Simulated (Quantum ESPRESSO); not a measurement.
# The crystal structure of TaNO

TaNO, monoclinic, space group P2₁/c (No. 14), with a = 4.944 Å, b = 5.016 Å, c = 5.166 Å and β = 99.8°. Cell and atoms were relaxed with PBEsol in Quantum ESPRESSO.

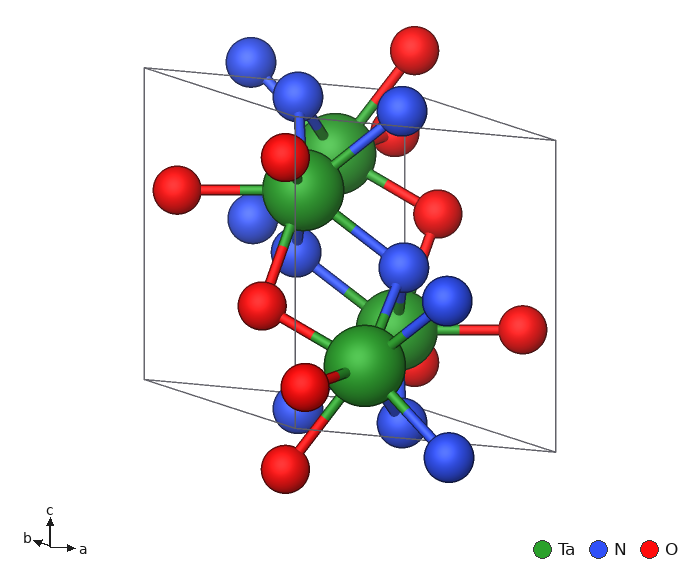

Thin lines mark the conventional cell. Atoms beyond the cell are drawn where they complete the neighbours of those inside.

Around each Ta lie four N and three O, 2.00–2.15 Å away. Each N is bound to four Ta. Each O is bound to three Ta. The bonds link all atoms into one three-dimensional net.

The conventional cell holds 4 formula units in 126.2 Å³, which makes a density of 11.10 g/cm³.

Cost of the run (Quantum ESPRESSO's pw.x, cell relaxation, PBEsol, TaNO, 12 atoms, k-mesh 4×4×4, cutoff 1142.9 eV): 18 min of wall time on 4 MPI ranks of Arm Neoverse V1, shared host.

[This study's Quantum ESPRESSO runs used version 7.5.]
